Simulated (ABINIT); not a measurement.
# Electron bands of KF

Carobbiite (KF), cubic, space group Fm3̄m (No. 225), with a = 5.344 Å. The bands below were computed with LDA in ABINIT (a plane-wave cutoff of 980 eV). Dots are the computed points. Zero is the top of the valence band.

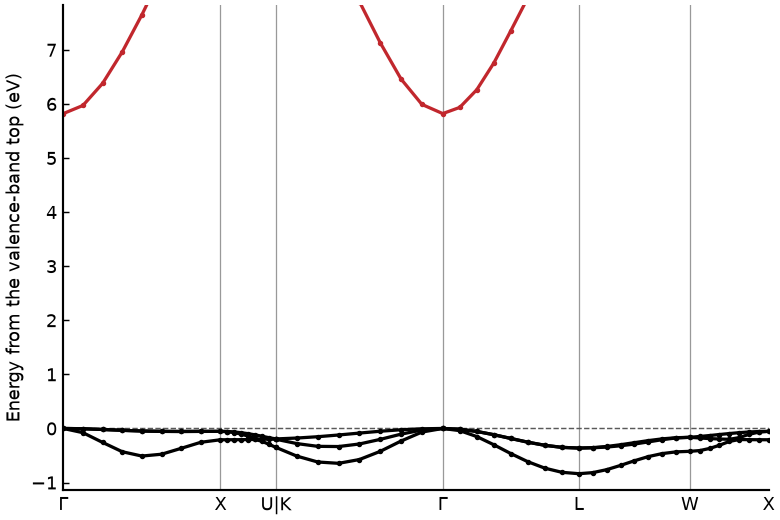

Both band edges lie at Γ on this path. The gap is 5.82 eV and direct on this path, to within 0.01 eV. The top valence bands (3 of them) reach down to −0.8 eV. LDA as a rule gives too small a gap, so the measured one is probably larger.

Measured cost of this study's runs, whether or not they are used above (ABINIT, LDA, KF, 2 atoms, cutoff 36 Ha), all on 4 MPI ranks of Arm Neoverse V1, shared host:

| run | k-mesh | wall time |
| --- | --- | --- |
| SCF | 6×6×6 | 7.1 s |
| bands | – | 10 s |

Each time is that of one step. Some steps read the files of earlier runs, which need not all be listed here.
